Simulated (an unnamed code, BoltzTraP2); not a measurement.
# Band extrema and thermoelectric coefficients of ZnS (Wurtzite-2H)

How do electrons and holes move in ZnS (Wurtzite-2H)? Find the band edges, their curvature and the transport coefficients against doping.

Method: DFT LDA, scalar-relativistic, plane waves, PAW, in the unnamed code.

The database entry behind the starting cell differs from later determinations by our own check (about 0.4 % short), so it need not match the best structure at ambient conditions.

**1. The starting structure**

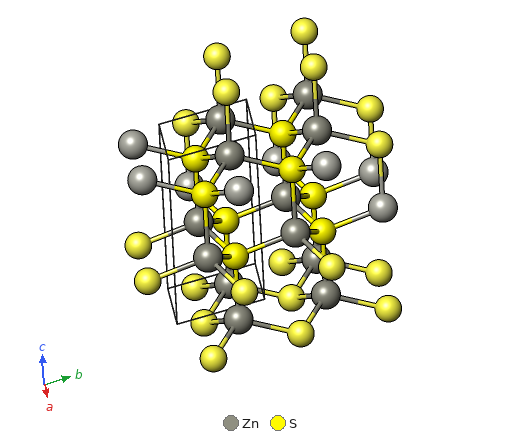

The starting structure, seen slightly off an axis (zinc grey, sulfur yellow). 2×2×1 cells are drawn. Some periodic images of atoms are drawn too.

**2. A first look on a coarse mesh**

A cheap first run: it tells metal from semiconductor and sets the mesh and the occupations of what follows.

Contents of input.yaml:

```yaml
crystal:
  lattice:
    - [3.811, 0.0, 0.0]
    - [-1.9055, 3.300423, 0.0]
    - [0.0, 0.0, 6.234]
  atoms:
    - { symbol: Zn, position: [0.333333, 0.666667, 0.0] }
    - { symbol: Zn, position: [0.666667, 0.333333, 0.5] }
    - { symbol: S, position: [0.333333, 0.666667, 0.385] }
    - { symbol: S, position: [0.666667, 0.333333, 0.885] }
kpoints:
  mp_grid: { grid: [6, 6, 4] }
hamiltonian:
  xc: lda
scf:
  occupations: { method: gaussian, width: 0.1 }
output:
  forces: true
  stress: true
  eigenvalues: true
```

Run with:

```console
dft run input.yaml --threads 2 --pin off --max-ram 5120MiB --backend cpu --events-out ev --progress --plain --runs-dir out
```

Numbers of over 12 decimals in the logs are rounded to 6 here.

Log:

```text
Warning: the atoms were moved onto the symmetric positions of the space group found under crystal.symmetry.tolerance 1.0e-5 (fractional; no operation is sought that the atoms, as they stand in a round, miss by more than twice it, and no atom is moved by as much as it), and the run uses the moved positions. Before a round's move an operation carried an atom to 3.81e-6 Å from where it should land, the largest such dist [...]
Engine: dft, x86_64-unknown-linux-gnu
Pseudopotentials: kind: paw
Pseudopotential: Zn, paw, valence charge 12, recommended cutoff 420 eV (normal), Zn.paw
Pseudopotential: S, paw, valence charge 6, recommended cutoff 420 eV (normal), S.paw
Functional definition: SPW92
  exchange = slater_x
  correlation = pw_c
Crystal: 4 atoms, lattice volume = 78.411 Å³
Basis set: ecut = 420 eV, 1521 PW (Γ)
Bands: 22, of which v1, the nominal top of the filled ones, is band 18 counted from 1 (17 counted from 0)
Symmetry: 12 space group operations
Space group: P63mc (ITA 186), of the structure as read, at distance tolerance 4.3e-5 Å
k-points: 21 of 144 (time reversal used)
Non-local potential: Zn, projectors of the file, l = 0: 2, l = 1: 2, l = 2: 3, l = 3: 1
Non-local potential: S, projectors of the file, l = 0: 2, l = 1: 2, l = 2: 2
PAW form: soft (Blöchl's): semilocal exchange-correlation on the pseudo side does not see the compensation charge
PAW frozen core: Zn, regenerated for the run's functional, and the local potential with it (the file was generated under x = pbe(κ = 0.804, μ = 0.219515), c = pbe(β = 0.066725))
PAW frozen core: S, regenerated for the run's functional, and the local potential with it (the file was generated under x = pbe(κ = 0.804, μ = 0.219515), c = pbe(β = 0.066725))
PAW one-centre angular grid: Zn, 590 points (default); XC on 64 Gauss nodes
PAW one-centre angular grid: S, 110 points (default); XC on 64 Gauss nodes
Initial density: superposition of atomic densities (neutral atoms: chi_scale 0, normalization atom), corrected by the library's trained network
Initial wavefunctions: pseudopotential atomic-orbital guess
Functional: x = slater, c = lda
SCF iter   1: F=—  HF=-8234.799437 eV  |F-HF|=—  |Δ(HF+E_count)|=         —  Δρ=6.98e-3  dr2=3.50e-2  ethr=1.77e-3  ⟨swp⟩=5.5  Hψ=2157  notcnv=0
preconditioner: auto → Resta (q_TF=auto, 2.396 Å⁻¹)  ε∞=6.7  [insulator: Δε(μ)=1.921 eV  Ē_g=10.571 eV  σ=0.100 eV  W_gap=1.00  n_scr=22 (ndim 8)  ℏωp=25.2 eV  f_vac=0.040  D(μ)=0.00/eV (n_scr^D=0)  ε∞_Penn≈6.7]
SCF iter   2: F=—  HF=-8234.790855 eV  |F-HF|=—  |Δ(HF+E_count)|=   8.58e-3  Δρ=3.19e-3  dr2=8.87e-3  ethr=9.74e-5  ⟨swp⟩=2.0  Hψ=979  notcnv=0
SCF iter   3: F=—  HF=-8234.789053 eV  |F-HF|=—  |Δ(HF+E_count)|=   1.80e-3  Δρ=2.16e-3  dr2=1.87e-3  ethr=2.46e-5  ⟨swp⟩=2.0  Hψ=791  notcnv=0
SCF iter   4: F=—  HF=-8234.788061 eV  |F-HF|=—  |Δ(HF+E_count)|=   9.92e-4  Δρ=4.50e-4  dr2=1.20e-4  ethr=5.19e-6  ⟨swp⟩=2.0  Hψ=748  notcnv=0
SCF iter   5: F=—  HF=-8234.788059 eV  |F-HF|=—  |Δ(HF+E_count)|=   2.19e-6  Δρ=8.23e-5  dr2=8.93e-6  ethr=3.33e-7  ⟨swp⟩=3.0  Hψ=842  notcnv=0
SCF iter   6: F=—  HF=-8234.788063 eV  |F-HF|=—  |Δ(HF+E_count)|=   3.90e-6  Δρ=3.72e-5  dr2=1.01e-6  ethr=2.48e-8  ⟨swp⟩=3.0  Hψ=839  notcnv=0
SCF iter   7: F=-8234.788063 eV  HF=-8234.788063 eV  |F-HF|=7.91e-9  |Δ(HF+E_count)|=   1.81e-7  Δρ=4.78e-6  dr2=2.04e-8  ethr=2.78e-10  ⟨swp⟩=2.9  Hψ=1979  notcnv=0
SCF 1 converged in 7 iterations: F = -8234.788063 eV  dr2 = 2.04e-8
  greatest PAW one-centre occupation: 0.984 electrons in one spin orbital (limit 2), on the Zn atom at site 1 (counted from 0), in its partial waves of l = 2
SCF converged after 7 iterations
Free energy (F): -8234.788063 eV
Harris-Foulkes:  -8234.788063 eV  (|F-HF|=7.91e-9)
Internal energy: -8234.788063 eV  (E = F + TS)
E sigma→0 (E₀):  -8234.788063 eV
Fermi energy:    6.584917 eV
--- Per-component energies (eV) ---
  E_band       = -1.408628
  E_kinetic    = 477.701499
  E_local      = -4091.289737  (includes V_loc(G=0)·N_el)
  E_nonlocal   = 1292.747007
  E_hartree    = 1704.916760
  E_xc         = -463.453659
  E_vxc        = -282.440956  (∫ρ·V_xc dr)
  E_paw        = -4650.666494  (= ΣΔE_a)
  E_vpaw       = -807.961754  (= ΣTr[D̂ρ^β])
  E_aug_tail   = -0.000746  (compensation charges beyond the density's cutoff)
  E_ewald      = -2508.163372
  E_core_change = 3.420678  (= ΣΔE_core)
  E_smearing   = -0.000000  (= −TS)
  E_closure    = -0.000000  (closes the sum)
  Σ components = -8234.788063   (vs F -8234.788063, Δ=0.00e0)
--- Forces (eV/Å), atoms counted from 1 ---
  atom   1  Zn     0.00000000    -0.00000000     0.29606646
  atom   2  Zn    -0.00000000     0.00000000     0.29606646
  atom   3  S      0.00000000    -0.00000000    -0.29605656
  atom   4  S      0.00000000     0.00000000    -0.29605656
  max |Σ_I F_I| component: 1.98e-5 eV/Å
--- Stress (GPa, compression-positive) ---
       -3.374518       0.000000       0.000000
        0.000000      -3.374518       0.000000
       -0.000000       0.000000      -4.923963
  P = ⅓ Tr σ = -3.8910 GPa (-38.910 kbar)
--- Band table (eV; the first three rows and the last of 21) ---
  k-point 0: bands = [... 14 lower, 4.7152, 5.5744, 5.5744, 5.5906, 7.5789, 8.3627, 11.7084, 11.7084]
  k-point 1: bands = [... 14 lower, 4.8319, 4.8319, 5.4384, 5.4384, 8.4953, 8.5273, 11.6586, 11.8000]
  k-point 2: bands = [... 14 lower, 5.1256, 5.1256, 5.1256, 5.1256, 8.8787, 8.8787, 12.1481, 12.1481]
  k-point 20: bands = [... 14 lower, 2.4087, 2.4087, 4.3225, 4.3225, 9.9359, 9.9359, 11.8494, 11.8494]
```

It took 2.6 s on 2 threads of Intel Xeon at 2.60GHz (Ice Lake), shared host; peak memory 0.36 GiB; 3.8 s of CPU time.

This step gave:

```
free energy                         : -8234.7881 eV
pressure                            : -3.891 GPa
energy per atom                     : -2058.6970 eV
volume per atom                     : 19.60 Å³
VBM k                               : 0, 0, 0
CBM k                               : 0, 0, 0
gap on the ground-state mesh        : 1.988 eV
direct gap on the ground-state mesh : 1.988 eV
```

Force by atom:

```tsv
atom	x (eV/Å)	y (eV/Å)	z (eV/Å)	size
Zn1	0.000	0.000	0.296	0.296
Zn2	0.000	0.000	0.296	0.296
S3	0.000	0.000	-0.296	0.296
S4	0.000	0.000	-0.296	0.296
```

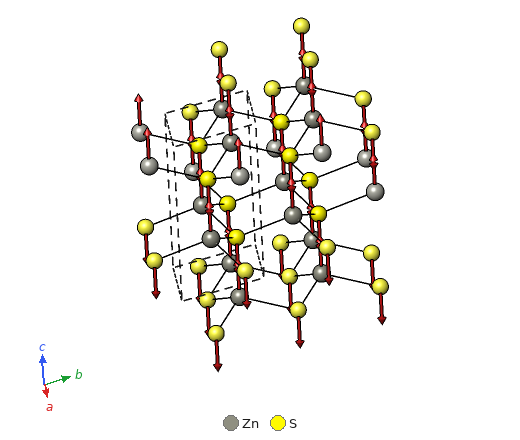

Force as arrows, the longest 0.296 eV/Å. 2×2×1 cells are drawn. Some periodic images of atoms are drawn too.

The cell starts stretched (-3.9 GPa), and the mesh shows a gap of 1.99 eV.

**3. Relaxing the structure**

Gaps and masses hang on the geometry, which is therefore relaxed at this level first.

input.yaml, the sections that differ from step 2:

```yaml
kpoints:
  mp_grid: { grid: [9, 9, 6] }
scf:
  occupations: { method: gaussian, width: 0.02 }
output:
  forces: true
  stress: true
  eigenvalues: true
  write_density: true
  write_potential: true
  elf: true
  volumetric_format: npy
relax:
  adjacent_minimum: "off"
  f_tol: 0.005
  max_steps: 80
  cell: { stress_tol: 0.05 }
# crystal, hamiltonian: as in step 2
```

Log:

```text
[...]
Crystal: 4 atoms, lattice volume = 78.411 Å³
Basis set: ecut = 420 eV, 1521 PW (Γ)
Bands: 22, of which v1, the nominal top of the filled ones, is band 18 counted from 1 (17 counted from 0)
Symmetry: 12 space group operations
[...]
k-points: 48 of 486 (time reversal used)
[...]
SCF iter   1: F=—  HF=-8234.803676 eV  |F-HF|=—  |Δ(HF+E_count)|=         —  Δρ=7.05e-3  dr2=3.60e-2  ethr=1.77e-3  ⟨swp⟩=6.2  Hψ=5191  notcnv=0
[...]
SCF iter   7: F=-8234.792045 eV  HF=-8234.792045 eV  |F-HF|=7.90e-9  |Δ(HF+E_count)|=   1.91e-7  Δρ=4.89e-6  dr2=2.16e-8  ethr=2.78e-10  ⟨swp⟩=6.0  Hψ=7360  notcnv=0
SCF 1 converged in 7 iterations: F = -8234.792045 eV  dr2 = 2.16e-8
[...]
relax step   1: F+E_penalty+E_count = -8234.79204521 eV  Δ(F+E_penalty+E_count) = +0.000e0 eV  max|allowed force component| = 2.946e-1 eV/Å  Δτ_max = 0.0000 Å  P = -3.902 GPa  Ω = 78.411 Å³  (7 SCF iters, dr2 threshold 1.00e-7 eV, accepted)
Crystal: 4 atoms, lattice volume = 75.962 Å³
Basis set: ecut = 420 eV, 1509 PW (Γ)
[...]
iter 1 solved again at ethr=6.27e-6 eV; its pass at ethr=3.10e-3 eV (dr2=2.26e-3 eV) is discarded
[...]
SCF iter   6: F=-8234.847688 eV  HF=-8234.847688 eV  |F-HF|=4.05e-8  |Δ(HF+E_count)|=   4.67e-7  Δρ=9.03e-6  dr2=5.98e-8  ethr=1.11e-9  ⟨swp⟩=9.2  Hψ=8229  notcnv=0
SCF 2 converged in 6 iterations: F = -8234.847688 eV  dr2 = 5.98e-8
relax step   2: F+E_penalty+E_count = -8234.84768777 eV  Δ(F+E_penalty+E_count) = -5.564e-2 eV  max|allowed force component| = 2.291e-1 eV/Å  Δτ_max = 0.0119 Å  P = -1.666 GPa  Ω = 75.962 Å³  energy of the carried Pulay correction = +7.440e-4 eV  (6 SCF iters, dr2 threshold 4.00e-7 eV, accepted)
Crystal: 4 atoms, lattice volume = 73.928 Å³
Basis set: ecut = 420 eV, 1449 PW (Γ)
[...]
SCF iter   6: F=-8234.866469 eV  HF=-8234.866469 eV  |F-HF|=3.56e-8  |Δ(HF+E_count)|=   3.21e-7  Δρ=9.41e-6  dr2=7.16e-8  ethr=1.11e-9  ⟨swp⟩=9.2  Hψ=8273  notcnv=0
SCF 3 converged in 6 iterations: F = -8234.866469 eV  dr2 = 7.16e-8
[...]
relax step   3: F+E_penalty+E_count = -8234.86646871 eV  Δ(F+E_penalty+E_count) = -1.878e-2 eV  max|allowed force component| = 7.510e-3 eV/Å  Δτ_max = 0.0208 Å  P = +0.497 GPa  Ω = 73.928 Å³  energy of the carried Pulay correction = +1.380e-3 eV  (6 SCF iters, dr2 threshold 4.00e-7 eV, accepted)
[...]
relax step   4: F+E_penalty+E_count = -8234.86710458 eV  Δ(F+E_penalty+E_count) = -6.359e-4 eV  max|allowed force component| = 2.485e-3 eV/Å  Δτ_max = 0.0027 Å  P = -0.020 GPa  Ω = 74.358 Å³  energy of the carried Pulay correction = +1.244e-3 eV  (5 SCF iters, dr2 threshold 4.00e-7 eV, accepted)
[...]
relax step   5: F+E_penalty+E_count = -8234.86712043 eV  Δ(F+E_penalty+E_count) = -1.586e-5 eV  max|allowed force component| = 1.850e-4 eV/Å  Δτ_max = 0.0006 Å  P = -0.001 GPa  Ω = 74.344 Å³  energy of the carried Pulay correction = +1.249e-3 eV  (4 SCF iters, dr2 threshold 9.72e-9 eV, accepted)
[...]
SCF iter   6: F=-8234.865886 eV  HF=-8234.865886 eV  |F-HF|=7.28e-12  |Δ(HF+E_count)|=  4.91e-11  Δρ=1.79e-7  dr2=1.54e-11  ethr=1.00e-12  ⟨swp⟩=6.0  Hψ=5222  notcnv=0
SCF 6 converged in 6 iterations: F = -8234.865886 eV  dr2 = 1.54e-11
relax step   6: F+E_penalty+E_count = -8234.86588580 eV  Δ(F+E_penalty+E_count) = +1.235e-3 eV  max|allowed force component| = 1.495e-4 eV/Å  Δτ_max = 0.0000 Å  P = -0.002 GPa  Ω = 74.344 Å³  stress off target by 2.45e-3 GPa  SCF on the basis re-selected at this cell (its energy is not comparable with the rows above)  (6 SCF iters)
basis re-selected at this cell: Δ(F+E_penalty+E_count) = +1.235e-3 eV, ΔP = -0.001 GPa vs the last step (what re-selecting the basis moved, of the pressure what is left beyond the Pulay correction that the steps carried, after the strain that the cell walked since its last selection, with what the two solves' SCF thresholds leave and, on support functions, any second-order correction that the steps lacked; it is no measure of the basis error at this ecutwfc). The dense FFT grid was sized anew with the basis: this SCF ran on 25×25×45 points, the steps before it on 27×27×45, so part of this shift can come from that change (see relax.cell in the input reference). [rest of the remark cut]
SCF converged after 6 iterations
Free energy (F): -8234.865886 eV
[...]
Internal energy: -8234.865886 eV  (E = F + TS)
E sigma→0 (E₀):  -8234.865886 eV
Fermi energy:    7.427426 eV
[...]
--- Forces (eV/Å), atoms counted from 1 ---
  atom   1  Zn     0.00000000    -0.00000000    -0.00014931
  atom   2  Zn     0.00000000     0.00000000    -0.00014931
  atom   3  S      0.00000000    -0.00000000     0.00014961
  atom   4  S      0.00000000     0.00000000     0.00014961
  max |Σ_I F_I| component: 5.86e-7 eV/Å
--- Stress (GPa, compression-positive) ---
       -0.002455       0.000000       0.000000
        0.000000      -0.002455       0.000000
        0.000000       0.000000      -0.001152
  P = ⅓ Tr σ = -0.0020 GPa (-0.020 kbar)
--- Band table (eV; the first three rows and the last of 48) ---
  k-point 0: bands = [... 14 lower, 5.3425, 6.2282, 6.3315, 6.3315, 8.5232, 9.3251, 12.4227, 12.4227]
  k-point 1: bands = [... 14 lower, 5.4029, 5.6034, 6.2582, 6.2582, 9.0577, 9.3964, 12.4645, 12.4645]
  k-point 2: bands = [... 14 lower, 5.5715, 5.5715, 6.0640, 6.0640, 9.5954, 9.7492, 12.4018, 12.6148]
  k-point 47: bands = [... 14 lower, 2.9480, 2.9480, 4.8225, 4.8225, 10.6909, 10.6909, 12.4158, 12.4158]
--- Relaxed structure (5 steps of the walk, 5 accepted, 1 SCFs on fresh bases) ---
  F+E_penalty+E_count = -8234.86588580 eV   max|allowed force component| = 1.495e-4 eV/Å   (the final SCF, on the basis selected at the relaxed cell)
  cell:  # Å, volume = 74.3437 Å³
    - [3.738240, 0.0, 0]
    - [-1.869120, 3.237411, 0]
    - [0, 0.0, 6.142977]
  atoms:
    - { symbol: Zn, position: [0.333333, 0.666667, 0.00559094] }
    - { symbol: Zn, position: [0.666667, 0.333333, 0.505591] }
    - { symbol: S, position: [0.333333, 0.666667, 0.379409] }
    - { symbol: S, position: [0.666667, 0.333333, 0.879409] }
```

Run time: 19 s. Hardware: 2 threads; peak memory 0.43 GiB.

Relaxation path:

```tsv
step	energy less that of the first step (eV)	largest force component (eV/Å)	pressure (GPa)	volume (Å³)
1	0.0000	0.2946	-3.90	78.41
2	-0.0556	0.2291	-1.67	75.96
3	-0.0744	0.0075	0.50	73.93
4	-0.0751	0.0025	-0.02	74.36
5	-0.0751	0.0002	0.00	74.34
6*	-0.0738	0.0001	0.00	74.34
```

Relaxation steps marked * repeat the geometry before them on a plane-wave basis chosen anew for their cell, so energy and pressure can jump there.

The run keeps the 12 symmetry operations that it works with, so distortions that break them were not tested.

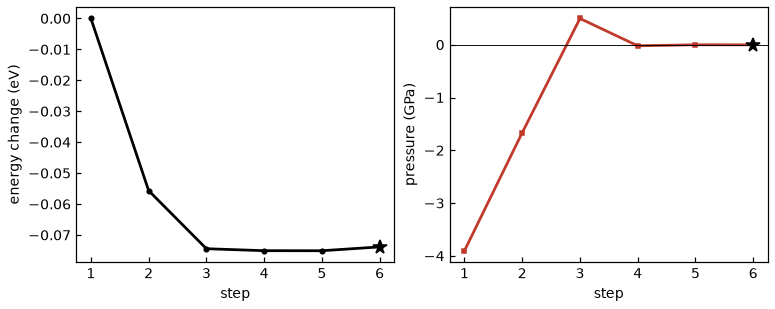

Energy and pressure along the relaxation. Stars mark steps on a basis chosen anew.

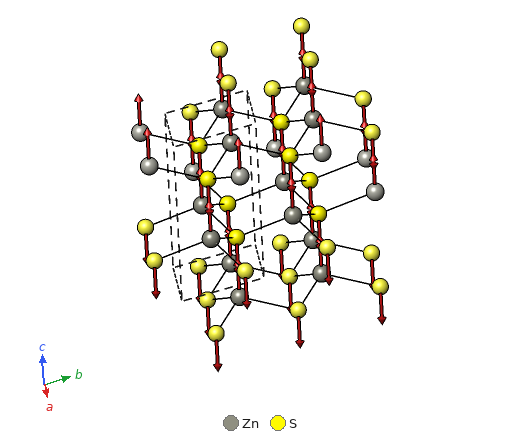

Displacements in the relaxation, exaggerated, measured against the changing cell; the longest in the cell stands for 0.03 Å. 2×2×1 cells are drawn. Some periodic images of atoms are drawn too.

```tsv
conventional cell, symmetrised	before	after	change
a (Å)	3.811	3.738	-1.9 %
b (Å)	3.811	3.738	-1.9 %
c (Å)	6.234	6.143	-1.5 %
volume (Å³/atom)	19.60	18.59	-5.2 %
```

The atoms that moved most (Å, as changes of fractional coordinates times the final cell):

```tsv
atom	dx	dy	dz	length
S3	0.000	0.000	-0.034	0.034
Zn1	0.000	0.000	0.034	0.034
Zn2	0.000	0.000	0.034	0.034
S4	0.000	0.000	-0.034	0.034
```

This step gave:

```yaml
free_energy: -8234.8659 eV
pressure: -0.002021 GPa
energy_per_atom: -2058.7165 eV
volume_per_atom: 18.59 Å³
gap_on_the_ground_state_mesh: 2.192 eV
direct_gap_on_the_ground_state_mesh: 2.192 eV
```

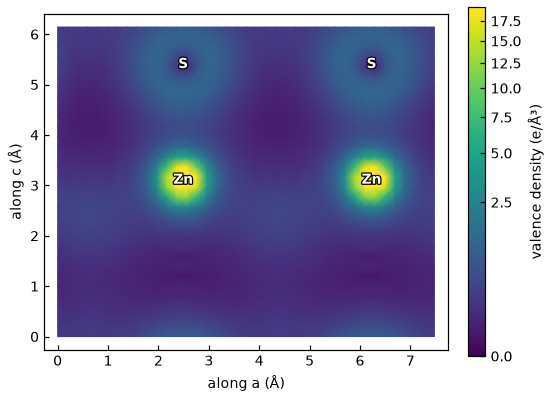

Valence density in the ac plane at fractional y = 0.333, with atoms of Zn and S within 0.2 Å of it. It is the smooth field of the valence electrons, not physical close to the nuclei. The colour scale is stretched toward low values.

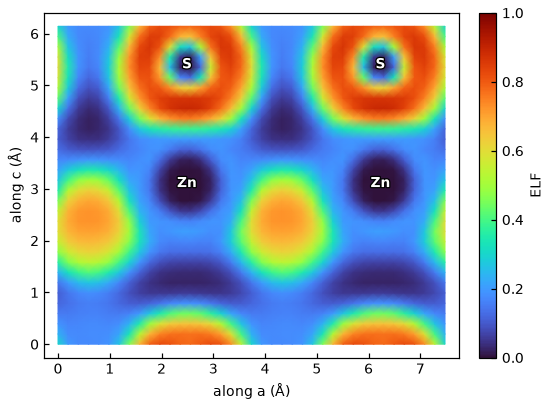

ELF in the ac plane at fractional y = 0.333, with atoms of Zn and S within 0.2 Å of it. It is the smooth field of the valence electrons, not physical close to the nuclei.

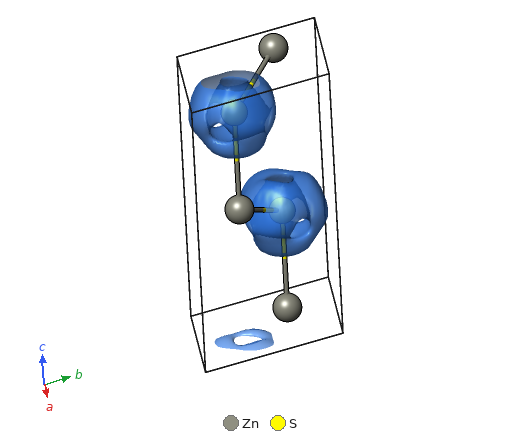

Surface of ELF = 0.81.

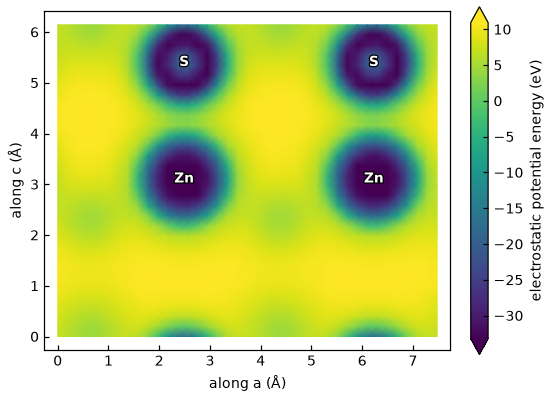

Electrostatic potential energy in the ac plane at fractional y = 0.333, with atoms of Zn and S within 0.2 Å of it. With pseudopotentials it is smooth inside the atoms' cores, unlike the true potential.

The cell shrank by 5.2 % in volume. First to last step the energy falls by 0.074 eV, across changes of basis; the largest move, 0.034 Å, is that of S3 and 3 other atoms alike.

**4. Tighter thresholds**

The runs that follow take small differences, which need a base closer to rest than an ordinary relaxation gives.

Contents of input.yaml:

```yaml
crystal:
  lattice:
    - [3.7382399575, 0.0, 0.0]
    - [-1.8691199787, 3.2374107686, 0.0]
    - [0.0, 0.0, 6.1429774421]
  atoms:
    - { symbol: Zn, position: [0.3333333333, 0.6666666667, 0.0055909363] }
    - { symbol: Zn, position: [0.6666666667, 0.3333333333, 0.5055909363] }
    - { symbol: S, position: [0.3333333333, 0.6666666667, 0.3794090637] }
    - { symbol: S, position: [0.6666666667, 0.3333333333, 0.8794090637] }
kpoints:
  mp_grid: { grid: [9, 9, 6] }
hamiltonian:
  xc: lda
scf:
  occupations: { method: fixed }
output:
  forces: true
  stress: true
  eigenvalues: true
relax:
  adjacent_minimum: "off"
  f_tol: 0.001
  max_steps: 60
  cell: { stress_tol: 0.01 }
```

Log:

```text
[...]
Crystal: 4 atoms, lattice volume = 74.344 Å³
Basis set: ecut = 420 eV, 1449 PW (Γ)
Bands: 22, of which v1, the nominal top of the filled ones, is band 18 counted from 1 (17 counted from 0)
Symmetry: 12 space group operations
[...]
k-points: 48 of 486 (time reversal used)
[...]
cell:  # Å, volume = 74.3437 Å³
    - [3.738240, -2.886748588812264e-11, 0.0]
    - [-1.869120, 3.237411, 0.0]
    - [0.0, 0.0, 6.1429774421]
  atoms:
    - { symbol: Zn, position: [0.333333, 0.666667, 0.0055909363] }
    - { symbol: Zn, position: [0.666667, 0.333333, 0.505591] }
    - { symbol: S, position: [0.333333, 0.666667, 0.379409] }
    - { symbol: S, position: [0.666667, 0.333333, 0.8794090637] }
[key lines of the parts left out:]
SCF converged after 7 iterations
Free energy (F): -8234.865886 eV
Fermi energy:    6.331521 eV
P = ⅓ Tr σ = -0.0020 GPa (-0.020 kbar)
```

Elapsed: 6.5 s, on 2 threads; peak memory 0.41 GiB.

Little changed from the start: no atom moved by 0.005 Å and no cell edge by 0.1 %.

This step gave:

```
pressure : -0.002019 GPa
```

(Part 1 of 3 ends here.)

[Launcher and loader lines and one remark on files are left out of these logs.]

[Logs are printed without paths, hosts, clocks, repeated set-up lines and the standing remarks that a program may print on its own settings, such as how far it seeks lower states.]

[Hosts, paths, dates, database ids (printed as entryN), source tags and the programs' standing remarks are cut or masked in the printed files.]
